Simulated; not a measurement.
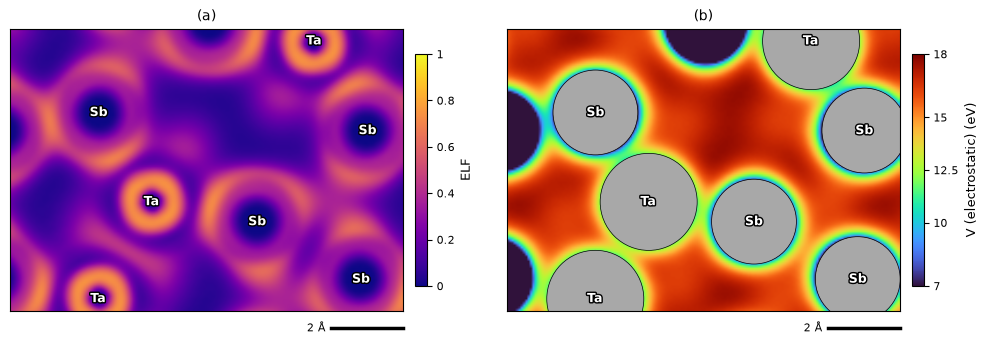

TaSb2. (a) ELF; (b) electrostatic potential (local pseudopotential plus Hartree) felt by an electron on the (010) plane of the conventional cell. Grey discs cover the atomic cores in the potential map.

Space group C2/m; a structure from a database of computed crystals, not necessarily the ambient phase; computed pressure about −3 GPa in this cell.

Method: DFT PBEsol, scalar-relativistic, plane waves, PAW.

Core electrons are frozen (PAW), and the valence fields are smoothed inside the atomic spheres.

What do the fields say about this system?

Atoms in the plane: Ta and Sb.
Ta–Ta (3.09 Å): the ELF is about 0.45 at the midpoint.
Ta–Sb (2.91 Å): the ELF peaks at about 0.65 between the atoms.
Ta–Sb (2.99 Å): the ELF peaks at about 0.70 between the atoms.
The features right at Ta lie inside the PAW spheres, where the map follows smoothed inner orbitals and isn't to be read closely.
Outside the cores the potential energy rises away from the atoms and is highest about 2.2 Å from the nearest atoms; its zero is arbitrary.

The PBEsol relaxation behind this (6 atoms in its input) took 27 s of wall time on 2 threads of AMD EPYC 9R45 (Zen 5), with a peak memory of 1.1 GiB. The command was `dft run input.yaml --threads 2 --pin off --max-ram 5120MiB --backend cpu --events-out ev --progress --plain --runs-dir out`. The host was shared with other jobs. The program was a development build.
